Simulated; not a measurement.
# Geometry relaxation, with input and output: Pb (part 1 of 2)

The run: geometry relaxation of Pb (I4/mmm, 1 atom in the cell). Method and program: DFT PBE, scalar-relativistic, plane waves, PAW, no spin polarisation.

The structure derives from a Materials Project entry. It belongs to a series of runs on one base structure; here: 3 of 3 Li taken out, relaxed. Figures and captions count atoms from 1; the log counts them from 0 in places.

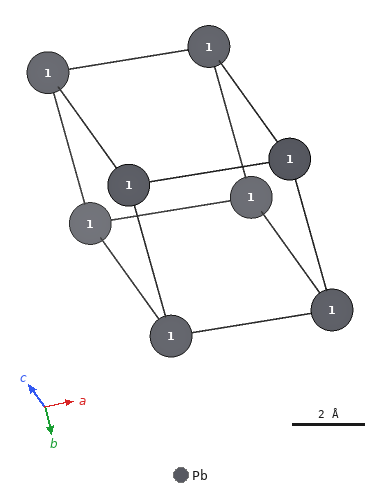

*The starting structure (ball-and-stick view of the cell of the calculation, seen at an oblique angle; atoms are numbered from 1 in the order of the input). An atom can appear more than once, as a periodic image.*

Input file:
```yaml
crystal:
  lattice:
    - [-2.3646592556, 2.3646592556, 3.3550960359]
    - [2.3646592556, -2.3646592556, 3.3550960359]
    - [2.3646592556, 2.3646592556, -3.3550960359]
  atoms:
    - { symbol: Pb, position: [0.0, 0.0, 0.0] }
basis:
  ecutwfc: 420
kpoints:
  mp_grid: { grid: [6, 6, 6] }
hamiltonian:
  xc: pbe
scf:
  occupations: { method: gaussian, width: 0.1 }
output:
  forces: true
  stress: true
  eigenvalues: true
relax:
  adjacent_minimum: "off"
  f_tol: 0.0325
  max_steps: 70
  cell: { stress_tol: 0.24 }
```

Run on 2 threads of AMD EPYC (Zen 4), 16 GiB of memory available, shared host.

Launched with:
```bash
dft run input.yaml --threads 2 --pin off --max-ram 5120MiB --backend cpu --events-out ev --progress --plain --runs-dir out
```

Output:
```
Engine: dft, x86_64-unknown-linux-gnu
Pseudopotentials: kind: paw
Pseudopotential: Pb, paw, valence charge 14, recommended cutoff 420 eV (normal), Pb.paw
Functional definition: PBE
  parameter kappa = 0.804
  parameter beta = 0.06672455060314922
  exchange = pbe_x(kappa = kappa, mu = beta*pi^2/3)
  correlation = pbe_c(beta = beta)
Crystal: 1 atoms, lattice volume = 75.042 Å³
Basis set: ecut = 420 eV, 1459 PW (Γ), exchange–correlation on 64×64×64 points (8 copies of the dense FFT grid, shifted against one another)
Bands: 11, of which v1, the nominal top of the filled ones, is band 7 counted from 1 (6 counted from 0)
Symmetry: 16 space group operations
Space group: I4/mmm (ITA 139), of the structure as read, at distance tolerance 4.2e-5 Å
k-points: 30 of 216
Non-local potential: Pb, projectors of the file, l = 0: 2, l = 1: 2, l = 2: 2, l = 3: 2
PAW form: soft (Blöchl's): semilocal exchange-correlation on the pseudo side does not see the compensation charge
PAW one-centre angular grid: Pb, 590 points (default); XC on 64 Gauss nodes
Initial density: superposition of atomic densities (neutral atoms: chi_scale 0, normalization atom), corrected by the library's trained network
Initial wavefunctions: pseudopotential atomic-orbital guess
Functional: x = pbe(κ = 0.804, μ = 0.2195149727645171), c = pbe(β = 0.06672455060314922)
SCF iter   1: F=—  HF=-11905.015264 eV  |F-HF|=—  |Δ(HF+E_count)|=         —  Δρ=1.90e-3  dr2=1.41e-3  ethr=1.77e-3  ⟨swp⟩=6.0  Hψ=2082  notcnv=0
preconditioner: auto → LDOS  [metal: Δε(μ)=0.091 eV  Ē_g=7.937 eV  σ=0.100 eV  W_gap=0.48  n_scr=14 (ndim 8)  ℏωp=8.6 eV  f_vac=0.014  D(μ)=1.55/eV (n_scr^D=14)  β→1.0]
SCF iter   2: F=—  HF=-11905.015174 eV  |F-HF|=—  |Δ(HF+E_count)|=   9.00e-5  Δρ=3.09e-4  dr2=1.63e-4  ethr=1.01e-5  ⟨swp⟩=2.9  Hψ=783  notcnv=0
preconditioner: auto → Kerker (q_TF=auto, 2.062 Å⁻¹)  [metal: Δε(μ)=0.094 eV  Ē_g=7.927 eV  σ=0.100 eV  W_gap=0.49  n_scr=14 (ndim 8)  ℏωp=8.6 eV  f_vac=0.002  D(μ)=1.53/eV (n_scr^D=14)  β→0.5]
SCF iter   3: F=—  HF=-11905.015245 eV  |F-HF|=—  |Δ(HF+E_count)|=   7.07e-5  Δρ=1.84e-4  dr2=5.60e-5  ethr=1.16e-6  ⟨swp⟩=2.1  Hψ=377  notcnv=0
SCF iter   4: F=—  HF=-11905.015269 eV  |F-HF|=—  |Δ(HF+E_count)|=   2.43e-5  Δρ=6.49e-5  dr2=6.60e-6  ethr=4.00e-7  ⟨swp⟩=2.0  Hψ=385  notcnv=0
SCF iter   5: F=—  HF=-11905.015271 eV  |F-HF|=—  |Δ(HF+E_count)|=   1.74e-6  Δρ=1.30e-5  dr2=2.90e-7  ethr=4.71e-8  ⟨swp⟩=3.0  Hψ=545  notcnv=0
SCF iter   6: F=-11905.015271 eV  HF=-11905.015271 eV  |F-HF|=2.28e-8  |Δ(HF+E_count)|=   2.89e-7  Δρ=3.78e-6  dr2=2.57e-8  ethr=7.14e-10  ⟨swp⟩=7.1  Hψ=1549  notcnv=0
SCF 1 converged in 6 iterations: F = -11905.015271 eV  dr2 = 2.57e-8
  greatest PAW one-centre occupation: 0.980 electrons in one spin orbital (limit 2), on the Pb atom at site 0 (counted from 0), in its partial waves of l = 2
relax step   1: F+E_penalty+E_count = -11905.01527148 eV  Δ(F+E_penalty+E_count) = +0.000e0 eV  max|allowed force component| = 0.000e0 eV/Å  Δτ_max = 0.0000 Å  P = -4.676 GPa  Ω = 75.042 Å³  (6 SCF iters, dr2 threshold 1.00e-7 eV, accepted)
Crystal: 1 atoms, lattice volume = 64.738 Å³
Basis set: ecut = 420 eV, 1243 PW (Γ), exchange–correlation on 64×64×64 points (8 copies of the dense FFT grid, shifted against one another)
Initial density: handed on by an earlier stage of this run
Initial wavefunctions: those handed on with the density
iter 1 solved again at ethr=1.09e-6 eV; its pass at ethr=3.10e-3 eV (dr2=1.52e-4 eV) is discarded
SCF iter   1: F=—  HF=-11905.338452 eV  |F-HF|=—  |Δ(HF+E_count)|=         —  Δρ=6.03e-4  dr2=1.13e-4  ethr=1.09e-6  ⟨swp⟩=2.8  Hψ=3265  notcnv=0
preconditioner: auto → Kerker (q_TF=auto, 2.114 Å⁻¹)  [metal: Δε(μ)=0.010 eV  Ē_g=8.377 eV  σ=0.100 eV  W_gap=0.06  n_scr=14 (ndim 8)  ℏωp=9.2 eV  f_vac=0.000  D(μ)=1.88/eV (n_scr^D=14)]
SCF iter   2: F=—  HF=-11905.338546 eV  |F-HF|=—  |Δ(HF+E_count)|=   9.43e-5  Δρ=3.29e-4  dr2=4.32e-5  ethr=8.06e-7  ⟨swp⟩=2.9  Hψ=542  notcnv=0
SCF iter   3: F=—  HF=-11905.338634 eV  |F-HF|=—  |Δ(HF+E_count)|=   8.78e-5  Δρ=8.19e-5  dr2=5.33e-6  ethr=3.09e-7  ⟨swp⟩=2.0  Hψ=390  notcnv=0
SCF iter   4: F=—  HF=-11905.338644 eV  |F-HF|=—  |Δ(HF+E_count)|=   1.01e-5  Δρ=2.21e-5  dr2=6.08e-7  ethr=3.81e-8  ⟨swp⟩=2.0  Hψ=390  notcnv=0
SCF iter   5: F=-11905.338645 eV  HF=-11905.338645 eV  |F-HF|=1.82e-9  |Δ(HF+E_count)|=   2.09e-7  Δρ=5.18e-6  dr2=1.76e-8  ethr=7.14e-10  ⟨swp⟩=4.2  Hψ=1742  notcnv=0
SCF 2 converged in 5 iterations: F = -11905.338645 eV  dr2 = 1.76e-8
relax step   2: F+E_penalty+E_count = -11905.33864453 eV  Δ(F+E_penalty+E_count) = -3.234e-1 eV  max|allowed force component| = 0.000e0 eV/Å  Δτ_max = 0.0000 Å  P = -5.361 GPa  Ω = 64.738 Å³  energy of the carried Pulay correction = +6.971e-4 eV  (5 SCF iters, dr2 threshold 1.00e-7 eV, accepted)
Crystal: 1 atoms, lattice volume = 55.300 Å³
Basis set: ecut = 420 eV, 1067 PW (Γ), exchange–correlation on 64×64×64 points (8 copies of the dense FFT grid, shifted against one another)
iter 1 solved again at ethr=9.15e-7 eV; its pass at ethr=3.10e-3 eV (dr2=1.28e-4 eV) is discarded
SCF iter   1: F=—  HF=-11905.672857 eV  |F-HF|=—  |Δ(HF+E_count)|=         —  Δρ=6.28e-4  dr2=1.37e-4  ethr=9.15e-7  ⟨swp⟩=2.5  Hψ=3298  notcnv=0
preconditioner: auto → Kerker (q_TF=auto, 2.170 Å⁻¹)  [metal: Δε(μ)=0.115 eV  Ē_g=17.805 eV  σ=0.100 eV  W_gap=0.49  n_scr=14 (ndim 8)  ℏωp=18.7 eV  f_vac=0.000  D(μ)=1.56/eV (n_scr^D=14)]
SCF iter   2: F=—  HF=-11905.672901 eV  |F-HF|=—  |Δ(HF+E_count)|=   4.42e-5  Δρ=3.38e-4  dr2=6.14e-5  ethr=9.15e-7  ⟨swp⟩=2.0  Hψ=538  notcnv=0
SCF iter   3: F=—  HF=-11905.672952 eV  |F-HF|=—  |Δ(HF+E_count)|=   5.09e-5  Δρ=1.08e-4  dr2=1.33e-5  ethr=4.39e-7  ⟨swp⟩=2.3  Hψ=419  notcnv=0
SCF iter   4: F=—  HF=-11905.672958 eV  |F-HF|=—  |Δ(HF+E_count)|=   5.89e-6  Δρ=4.08e-5  dr2=1.54e-6  ethr=9.49e-8  ⟨swp⟩=1.8  Hψ=358  notcnv=0
SCF iter   5: F=-11905.672959 eV  HF=-11905.672959 eV  |F-HF|=1.02e-7  |Δ(HF+E_count)|=   1.09e-6  Δρ=9.45e-6  dr2=5.44e-8  ethr=7.14e-10  ⟨swp⟩=4.6  Hψ=1607  notcnv=0
SCF 3 converged in 5 iterations: F = -11905.672959 eV  dr2 = 5.44e-8
relax step   3: F+E_penalty+E_count = -11905.67295909 eV  Δ(F+E_penalty+E_count) = -3.343e-1 eV  max|allowed force component| = 0.000e0 eV/Å  Δτ_max = 0.0000 Å  P = -5.921 GPa  Ω = 55.300 Å³  energy of the carried Pulay correction = +1.521e-3 eV  (5 SCF iters, dr2 threshold 1.00e-7 eV, accepted)
Crystal: 1 atoms, lattice volume = 46.823 Å³
Basis set: ecut = 420 eV, 941 PW (Γ), exchange–correlation on 64×64×64 points (8 copies of the dense FFT grid, shifted against one another)
iter 1 solved again at ethr=1.06e-6 eV; its pass at ethr=3.10e-3 eV (dr2=1.48e-4 eV) is discarded
SCF iter   1: F=—  HF=-11905.987897 eV  |F-HF|=—  |Δ(HF+E_count)|=         —  Δρ=7.95e-4  dr2=1.66e-4  ethr=1.06e-6  ⟨swp⟩=2.3  Hψ=3302  notcnv=0
preconditioner: auto → Kerker (q_TF=auto, 2.231 Å⁻¹)  [metal: Δε(μ)=0.110 eV  Ē_g=18.251 eV  σ=0.100 eV  W_gap=0.49  n_scr=14 (ndim 8)  ℏωp=20.3 eV  f_vac=0.000  D(μ)=1.44/eV (n_scr^D=14)]
SCF iter   2: F=—  HF=-11905.987900 eV  |F-HF|=—  |Δ(HF+E_count)|=   3.07e-6  Δρ=4.05e-4  dr2=6.44e-5  ethr=1.06e-6  ⟨swp⟩=2.0  Hψ=524  notcnv=0
SCF iter   3: F=—  HF=-11905.987910 eV  |F-HF|=—  |Δ(HF+E_count)|=   9.48e-6  Δρ=1.13e-4  dr2=1.29e-5  ethr=4.60e-7  ⟨swp⟩=2.0  Hψ=532  notcnv=0
SCF iter   4: F=—  HF=-11905.987910 eV  |F-HF|=—  |Δ(HF+E_count)|=   2.88e-7  Δρ=3.69e-5  dr2=1.05e-6  ethr=9.19e-8  ⟨swp⟩=2.0  Hψ=405  notcnv=0
SCF iter   5: F=-11905.987910 eV  HF=-11905.987910 eV  |F-HF|=3.44e-8  |Δ(HF+E_count)|=   7.40e-7  Δρ=9.01e-6  dr2=5.47e-8  ethr=7.14e-10  ⟨swp⟩=4.5  Hψ=1675  notcnv=0
SCF 4 converged in 5 iterations: F = -11905.987910 eV  dr2 = 5.47e-8
  greatest PAW one-centre occupation: 0.979 electrons in one spin orbital (limit 2), on the Pb atom at site 0 (counted from 0), in its partial waves of l = 2
relax step   4: F+E_penalty+E_count = -11905.98791035 eV  Δ(F+E_penalty+E_count) = -3.150e-1 eV  max|allowed force component| = 0.000e0 eV/Å  Δτ_max = 0.0000 Å  P = -5.764 GPa  Ω = 46.823 Å³  energy of the carried Pulay correction = +2.489e-3 eV  (5 SCF iters, dr2 threshold 1.00e-7 eV, accepted)
Crystal: 1 atoms, lattice volume = 39.262 Å³
Basis set: ecut = 420 eV, 749 PW (Γ), exchange–correlation on 64×64×64 points (8 copies of the dense FFT grid, shifted against one another)
iter 1 solved again at ethr=1.93e-6 eV; its pass at ethr=3.10e-3 eV (dr2=2.70e-4 eV) is discarded
SCF iter   1: F=—  HF=-11906.229481 eV  |F-HF|=—  |Δ(HF+E_count)|=         —  Δρ=1.13e-3  dr2=3.34e-4  ethr=1.93e-6  ⟨swp⟩=2.2  Hψ=3291  notcnv=0
preconditioner: auto → none  [metal: Δε(μ)=0.063 eV  Ē_g=18.812 eV  σ=0.100 eV  W_gap=0.33  n_scr=8 (ndim 8)  ℏωp=22.2 eV  f_vac=0.000  D(μ)=1.91/eV (n_scr^D=14)]
SCF iter   2: F=—  HF=-11906.229464 eV  |F-HF|=—  |Δ(HF+E_count)|=   1.74e-5  Δρ=4.21e-4  dr2=5.84e-5  ethr=1.93e-6  ⟨swp⟩=2.1  Hψ=487  notcnv=0
SCF iter   3: F=—  HF=-11906.229483 eV  |F-HF|=—  |Δ(HF+E_count)|=   1.94e-5  Δρ=1.02e-4  dr2=2.75e-6  ethr=4.17e-7  ⟨swp⟩=1.0  Hψ=330  notcnv=0
SCF iter   4: F=-11906.229484 eV  HF=-11906.229484 eV  |F-HF|=3.58e-9  |Δ(HF+E_count)|=   1.35e-6  Δρ=1.87e-5  dr2=4.90e-8  ethr=7.14e-10  ⟨swp⟩=4.7  Hψ=1943  notcnv=0
SCF 5 converged in 4 iterations: F = -11906.229484 eV  dr2 = 4.90e-8
relax step   5: F+E_penalty+E_count = -11906.22948427 eV  Δ(F+E_penalty+E_count) = -2.416e-1 eV  max|allowed force component| = 0.000e0 eV/Å  Δτ_max = 0.0000 Å  P = -4.036 GPa  Ω = 39.262 Å³  energy of the carried Pulay correction = +3.639e-3 eV  (4 SCF iters, dr2 threshold 1.00e-7 eV, accepted)
Crystal: 1 atoms, lattice volume = 32.624 Å³
Basis set: ecut = 420 eV, 617 PW (Γ), exchange–correlation on 64×64×64 points (8 copies of the dense FFT grid, shifted against one another)
iter 1 solved again at ethr=1.27e-5 eV; its pass at ethr=3.10e-3 eV (dr2=1.77e-3 eV) is discarded
SCF iter   1: F=—  HF=-11906.325877 eV  |F-HF|=—  |Δ(HF+E_count)|=         —  Δρ=2.35e-3  dr2=1.90e-3  ethr=1.27e-5  ⟨swp⟩=1.7  Hψ=3240  notcnv=0
preconditioner: auto → none  [metal: Δε(μ)=0.089 eV  Ē_g=19.555 eV  σ=0.100 eV  W_gap=0.45  n_scr=8 (ndim 8)  ℏωp=24.3 eV  f_vac=0.000  D(μ)=2.12/eV (n_scr^D=14)]
SCF iter   2: F=—  HF=-11906.325886 eV  |F-HF|=—  |Δ(HF+E_count)|=   8.78e-6  Δρ=1.21e-3  dr2=3.95e-4  ethr=1.27e-5  ⟨swp⟩=2.7  Hψ=589  notcnv=0
SCF iter   3: F=—  HF=-11906.326069 eV  |F-HF|=—  |Δ(HF+E_count)|=   1.83e-4  Δρ=2.65e-4  dr2=2.29e-5  ethr=2.82e-6  ⟨swp⟩=1.0  Hψ=330  notcnv=0
SCF iter   4: F=—  HF=-11906.326073 eV  |F-HF|=—  |Δ(HF+E_count)|=   4.10e-6  Δρ=1.60e-5  dr2=3.47e-8  ethr=7.14e-10  ⟨swp⟩=5.8  Hψ=2089  notcnv=0
SCF iter   5: F=-11906.326073 eV  HF=-11906.326073 eV  |F-HF|=1.64e-10  |Δ(HF+E_count)|=   4.34e-8  Δρ=1.20e-6  dr2=1.82e-10  ethr=2.48e-10  ⟨swp⟩=2.2  Hψ=1058  notcnv=0
SCF 6 converged in 5 iterations: F = -11906.326073 eV  dr2 = 1.82e-10
relax step   6: F+E_penalty+E_count = -11906.32607312 eV  Δ(F+E_penalty+E_count) = -9.659e-2 eV  max|allowed force component| = 0.000e0 eV/Å  Δτ_max = 0.0000 Å  P = +0.104 GPa  Ω = 32.624 Å³  energy of the carried Pulay correction = +5.003e-3 eV  (5 SCF iters, dr2 threshold 1.00e-7 eV, accepted)
Crystal: 1 atoms, lattice volume = 32.755 Å³
Basis set: ecut = 420 eV, 625 PW (Γ), exchange–correlation on 64×64×64 points (8 copies of the dense FFT grid, shifted against one another)
iter 1 solved again at ethr=2.14e-7 eV; its pass at ethr=3.10e-3 eV (dr2=2.99e-5 eV) is discarded
SCF iter   1: F=—  HF=-11906.326356 eV  |F-HF|=—  |Δ(HF+E_count)|=         —  Δρ=9.91e-5  dr2=3.05e-6  ethr=2.14e-7  ⟨swp⟩=3.6  Hψ=3055  notcnv=0
preconditioner: auto → none  [metal: Δε(μ)=0.052 eV  Ē_g=19.580 eV  σ=0.100 eV  W_gap=0.29  n_scr=8 (ndim 8)  ℏωp=24.3 eV  f_vac=0.000  D(μ)=2.14/eV (n_scr^D=14)]
SCF iter   2: F=—  HF=-11906.326356 eV  |F-HF|=—  |Δ(HF+E_count)|=   4.71e-7  Δρ=5.41e-5  dr2=7.46e-7  ethr=2.18e-8  ⟨swp⟩=2.0  Hψ=540  notcnv=0
SCF iter   3: F=-11906.326357 eV  HF=-11906.326357 eV  |F-HF|=2.07e-8  |Δ(HF+E_count)|=   3.63e-7  Δρ=1.02e-5  dr2=3.85e-8  ethr=7.14e-10  ⟨swp⟩=4.5  Hψ=1651  notcnv=0
SCF 7 converged in 3 iterations: F = -11906.326357 eV  dr2 = 3.85e-8
relax step   7: F+E_penalty+E_count = -11906.32635675 eV  Δ(F+E_penalty+E_count) = -2.836e-4 eV  max|allowed force component| = 0.000e0 eV/Å  Δτ_max = 0.0000 Å  P = -0.019 GPa  Ω = 32.755 Å³  energy of the carried Pulay correction = +4.971e-3 eV  (3 SCF iters, dr2 threshold 1.00e-7 eV, accepted)
Crystal: 1 atoms, lattice volume = 32.711 Å³
iter 1 solved again at ethr=3.29e-8 eV; its pass at ethr=3.10e-3 eV (dr2=4.60e-6 eV) is discarded
SCF iter   1: F=—  HF=-11906.327573 eV  |F-HF|=—  |Δ(HF+E_count)|=         —  Δρ=1.45e-4  dr2=4.99e-6  ethr=3.29e-8  ⟨swp⟩=3.2  Hψ=3153  notcnv=0
preconditioner: auto → none  [metal: Δε(μ)=0.046 eV  Ē_g=19.592 eV  σ=0.100 eV  W_gap=0.25  n_scr=8 (ndim 8)  ℏωp=24.3 eV  f_vac=0.000  D(μ)=1.99/eV (n_scr^D=14)]
SCF iter   2: F=—  HF=-11906.327574 eV  |F-HF|=—  |Δ(HF+E_count)|=   1.63e-6  Δρ=7.66e-5  dr2=1.37e-6  ethr=3.29e-8  ⟨swp⟩=1.0  Hψ=330  notcnv=0
SCF iter   3: F=-11906.327575 eV  HF=-11906.327575 eV  |F-HF|=1.72e-8  |Δ(HF+E_count)|=   7.40e-7  Δρ=8.49e-6  dr2=2.02e-8  ethr=7.14e-10  ⟨swp⟩=4.6  Hψ=1677  notcnv=0
SCF 8 converged in 3 iterations: F = -11906.327575 eV  dr2 = 2.02e-8
relax step   8: F+E_penalty+E_count = -11906.32757485 eV  Δ(F+E_penalty+E_count) = -1.218e-3 eV  max|allowed force component| = 0.000e0 eV/Å  Δτ_max = 0.0000 Å  P = +0.075 GPa  Ω = 32.711 Å³  energy of the carried Pulay correction = +4.982e-3 eV  (3 SCF iters, dr2 threshold 1.00e-7 eV, accepted)
Crystal: 1 atoms, lattice volume = 32.763 Å³
iter 1 solved again at ethr=2.09e-7 eV; its pass at ethr=3.10e-3 eV (dr2=2.92e-5 eV) is discarded
SCF iter   1: F=—  HF=-11906.332324 eV  |F-HF|=—  |Δ(HF+E_count)|=         —  Δρ=2.94e-4  dr2=2.80e-5  ethr=2.09e-7  ⟨swp⟩=2.5  Hψ=3182  notcnv=0
preconditioner: auto → none  [metal: Δε(μ)=0.118 eV  Ē_g=19.549 eV  σ=0.100 eV  W_gap=0.50  n_scr=8 (ndim 8)  ℏωp=24.3 eV  f_vac=0.000  D(μ)=1.53/eV (n_scr^D=14)]
SCF iter   2: F=—  HF=-11906.332331 eV  |F-HF|=—  |Δ(HF+E_count)|=   6.97e-6  Δρ=1.57e-4  dr2=7.65e-6  ethr=2.00e-7  ⟨swp⟩=1.0  Hψ=330  notcnv=0
SCF iter   3: F=—  HF=-11906.332334 eV  |F-HF|=—  |Δ(HF+E_count)|=   3.18e-6  Δρ=2.05e-5  dr2=1.27e-7  ethr=5.47e-8  ⟨swp⟩=1.6  Hψ=351  notcnv=0
SCF iter   4: F=-11906.332334 eV  HF=-11906.332334 eV  |F-HF|=9.17e-10  |Δ(HF+E_count)|=   5.31e-8  Δρ=3.30e-6  dr2=1.43e-9  ethr=7.14e-10  ⟨swp⟩=5.6  Hψ=1618  notcnv=0
SCF 9 converged in 4 iterations: F = -11906.332334 eV  dr2 = 1.43e-9
relax step   9: F+E_penalty+E_count = -11906.33233442 eV  Δ(F+E_penalty+E_count) = -4.760e-3 eV  max|allowed force component| = 0.000e0 eV/Å  Δτ_max = 0.0000 Å  P = +0.082 GPa  Ω = 32.763 Å³  energy of the carried Pulay correction = +4.969e-3 eV  (4 SCF iters, dr2 threshold 1.00e-7 eV, accepted)
Crystal: 1 atoms, lattice volume = 32.851 Å³
Basis set: ecut = 420 eV, 641 PW (Γ), exchange–correlation on 64×64×64 points (8 copies of the dense FFT grid, shifted against one another)
iter 1 solved again at ethr=1.34e-6 eV; its pass at ethr=3.10e-3 eV (dr2=1.88e-4 eV) is discarded
```

Run time: the PBE cell relaxation behind this needed 6.6 s of wall time on 2 threads of AMD EPYC 9R14 (Zen 4). The machine was shared, and the program was a development build.
